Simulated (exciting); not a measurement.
# Tl L₃-edge absorption of TlBr, all-electron BSE, part 2 of 2

How far do the exchange and direct terms reshape the Tl L₃ edge of TlBr?

exciting sodium; X-ray absorption, core-level Bethe-Salpeter equation, exchange and statically screened direct term, Tamm-Dancoff, all-electron LAPW+lo LDA.

So far. Step 5 (Independent particles): Maxima (height): 17.0 eV (1.02). Against the singlet run the r.m.s. difference is 30 %. Moving the earlier curve by +3.7 eV leaves 9 %. The highest maximum lies at 17.0 eV (1.02), against 8.1 eV (1.00). Step 6 (Exchange alone): Maxima (height): 17.0 eV (1.02). The spectrum is that of the independent-particle run within 1 %.

### Step 8. Coarser mesh

Changed against the first singlet run: k mesh from 4×4×4 to 2×2×2.

The input, input.xml:

```
<input>
  <title>TlBr</title>
  <structure speciespath="." autormt="false" epslat="1.0e-5">
    <crystal>
      <basevect>0.0000000000 6.3155436289 6.3155436289</basevect>
      <basevect>6.3155436289 0.0000000000 6.3155436289</basevect>
      <basevect>6.3155436289 6.3155436289 0.0000000000</basevect>
    </crystal>
    <species speciesfile="Tl.xml" rmt="2.300">
      <atom coord="0.0000000000 0.0000000000 0.0000000000"/>
    </species>
    <species speciesfile="Br.xml" rmt="2.300">
      <atom coord="0.5000000000 0.5000000000 0.5000000000"/>
    </species>
  </structure>
  <groundstate do="skip" xctype="LDA_PW" ngridk="4 4 4" rgkmax="7" gmaxvr="14" nempty="8" swidth="0.001" maxscl="100" epsengy="1e-5"/>
  <xs xstype="BSE" ngridk="2 2 2" ngridq="2 2 2" vkloff="0.097 0.273 0.493" rgkmax="7" nempty="31" gqmax="3" lmaxapwwf="5" lmaxemat="3" broad="0.10400" tevout="true">
    <energywindow intv="459.824 461.440" points="439"/>
    <screening screentype="full" nempty="53"/>
    <BSE xas="true" xasspecies="1" xasatom="1" xasedge="L3" bsetype="singlet" nstlxas="1 27"/>
    <qpointset>
      <qpoint>0 0 0</qpoint>
    </qpointset>
    <plan>
      <doonly task="xsgeneigvec"/>
      <doonly task="writepmatxs"/>
      <doonly task="scrgeneigvec"/>
      <doonly task="scrwritepmat"/>
      <doonly task="screen"/>
      <doonly task="scrcoulint"/>
    </plan>
  </xs>
</input>
```

The input, input.xml for the exchange start (cutoff and plan only):

```
  gqmax="2"
  <plan>
    <doonly task="exccoulint"/>
  </plan>
```

The input, input.xml for the last start (plan only):

```
  <plan>
    <doonly task="bse"/>
  </plan>
```

On the command line:

```bash
$ OMP_NUM_THREADS=1 mpirun -n 4 exciting
$ OMP_NUM_THREADS=1 mpirun -n 4 exciting
$ OMP_NUM_THREADS=4 exciting
```

Numbers of over 12 decimals in the logs are rounded to 6 here.

What it wrote:

```text
| EXCITING SODIUM started for task xsgeneigvec ( 301)                          =
One-shot GS runs for BSE calculations
One-shot GS runs for k+qmt/2 grids
Info(xsgeneigvec): Generating eigenvectors for Q-point      1
Info(xsgeneigvec): Generation of eigenvectors finished
| EXCITING SODIUM started for task writepmatxs ( 320)                          =
Info(writepmatxs): Momentum matrix elements finished
| EXCITING SODIUM started for task scrgeneigvec ( 401)                         =
One-shot GS runs for BSE calculations
One-shot GS runs for k+qmt/2 grids
[...]
Info(setup_bse_block): Setting up RR part of hamiltonian
Info(setup_bse_block): Singlet spin state
Info(bse): Diagonalizing RR Hamiltonian (TDA)
Info(bse): Invoking Lapack routine ZHEEVR
       864 eigen solutions found in the interval:
         i1=       1 i2=     864
Info(bse): Writing excition energies and oscillator strengths to text file.
Info(makespectrum_dist): Making spectrum using formula for coupling with time reversed AR basis.
Info(makespectrum_dist): Using formalism for vanishing momentum transfer.
Info(writederived): Writing quantities derived from the macroscopic dielectric function.
Info(bselauncher): Spectrum finished for iqmt=  1
Info(bselauncher): All done for BSE type singlet
```

Elapsed: 1.9 min, on 4 MPI ranks of Arm Neoverse V2, shared host.

These settings are cheaper. Against the singlet run the r.m.s. difference is 1 %. The first bright state moves from 1.93 to 1.51 eV. The lowest bare transition of this run lies at 0.89 eV, against 0.32. A coarse mesh samples few band energies, and it inflates the long-range part of the attraction.

```tsv
E (eV)	first run	this run
-11.0	0.04	0.04
-10.0	0.05	0.05
-9.0	0.05	0.05
-8.0	0.06	0.06
-7.0	0.07	0.07
-6.0	0.08	0.08
-5.0	0.09	0.09
-4.0	0.11	0.11
-3.0	0.13	0.13
-2.0	0.16	0.16
-1.0	0.20	0.20
0.0	0.26	0.26
1.0	0.34	0.33
2.0	0.43	0.42
3.0	0.54	0.52
4.0	0.65	0.65
5.0	0.77	0.77
6.0	0.88	0.87
7.0	0.96	0.96
8.0	1.00	1.00
9.0	0.98	0.99
10.0	0.95	0.96
11.0	0.93	0.94
12.0	0.92	0.92
13.0	0.91	0.90
14.0	0.90	0.90
15.0	0.90	0.90
16.0	0.86	0.87
17.0	0.80	0.82
18.0	0.74	0.76
19.0	0.67	0.69
20.0	0.61	0.63
21.0	0.55	0.57
```

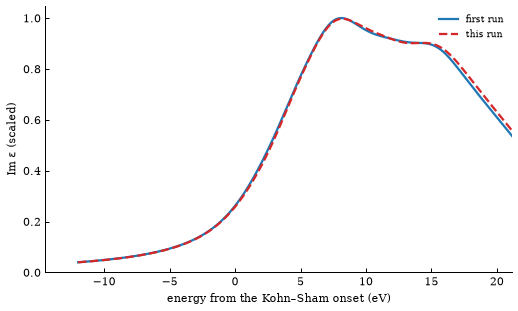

This run beside the first singlet run.

### Step 9. The levels of theory side by side

```tsv
level	curve passes 0.15 (eV)	highest maximum (eV)	its height
IP	0.2	17.0	1.02
RPA	0.2	17.0	1.02
singlet	-2.4	8.1	1.00
```

```tsv
E (eV)	IP	RPA	singlet
-11.0	0.03	0.03	0.04
-10.0	0.04	0.04	0.05
-9.0	0.04	0.04	0.05
-8.0	0.04	0.04	0.06
-7.0	0.05	0.05	0.07
-6.0	0.05	0.05	0.08
-5.0	0.06	0.06	0.09
-4.0	0.07	0.07	0.11
-3.0	0.08	0.08	0.13
-2.0	0.10	0.10	0.16
-1.0	0.12	0.12	0.20
0.0	0.14	0.14	0.26
1.0	0.18	0.18	0.34
2.0	0.22	0.22	0.43
3.0	0.27	0.27	0.54
4.0	0.34	0.34	0.65
5.0	0.42	0.42	0.77
6.0	0.51	0.51	0.88
7.0	0.60	0.60	0.96
8.0	0.69	0.69	1.00
9.0	0.77	0.77	0.98
10.0	0.82	0.82	0.95
11.0	0.86	0.86	0.93
12.0	0.88	0.88	0.92
13.0	0.90	0.90	0.91
14.0	0.92	0.92	0.90
15.0	0.96	0.96	0.90
16.0	1.00	1.00	0.86
17.0	1.02	1.02	0.80
18.0	1.01	1.01	0.74
19.0	0.96	0.96	0.67
20.0	0.91	0.91	0.61
21.0	0.85	0.85	0.55
```

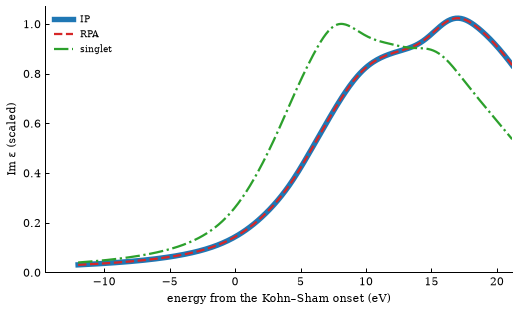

The spectrum at each level.

### Step 10. Outcome

```
absorber and edge   : Tl L₃, atom 1
surroundings        : 6 Br at 3.34 Å (octahedral, site symmetry m-3m)
first bright state  : 1.93 eV from the Kohn–Sham onset, on this mesh
highest maximum     : 8.1 eV
cost of the BSE run : 22 min on 4 MPI ranks of Arm Neoverse V2, shared host; the last task ran on as many threads
```

**Reading.** Is a core exciton bound? No bright one: the first bright state (over 5 % of the brightest) lies at 1.93 eV from the Kohn–Sham onset and at 1.61 eV from the lowest bare transition of its own mesh; weaker or dark states reach down to -0.85 eV. Exchange alone changes the independent-particle spectrum by 0.0 % r.m.s. With 64 k points the binding energies are rough, and fine structure above the first lines is partly noise of the mesh. The kernel cutoff is low for a compact core orbital, so the effect of exchange is a lower bound. The zero comes from the unshifted 4×4×4 ground-state mesh; it is exact only where the band minimum lies on that mesh. The conduction states carry no spin here, so the exchange coupling to the spinor core hole is only partly held. This core level is treated alone, with no coupling to its spin–orbit partner. The Kohn–Sham onset, 12524 eV, is no photon energy (tabulated edge of the element: 12658 eV): the scale needs a rigid shift. Bands and screening come from semilocal DFT, whose small gap overscreens. Vibrations and energy-dependent lifetimes are left out. The structure is a Materials Project entry, computed there, and may be a hypothetical form.

[Banner, clock and machine lines of the logs are left out without a mark of their own.]

[Logs are printed without paths, hosts, clocks, repeated set-up lines and the standing remarks that a program may print on its own settings, such as how far it seeks lower states.]

[Hosts, paths, dates, database ids (printed as entryN), source tags and the programs' standing remarks are cut or masked in the printed files.]
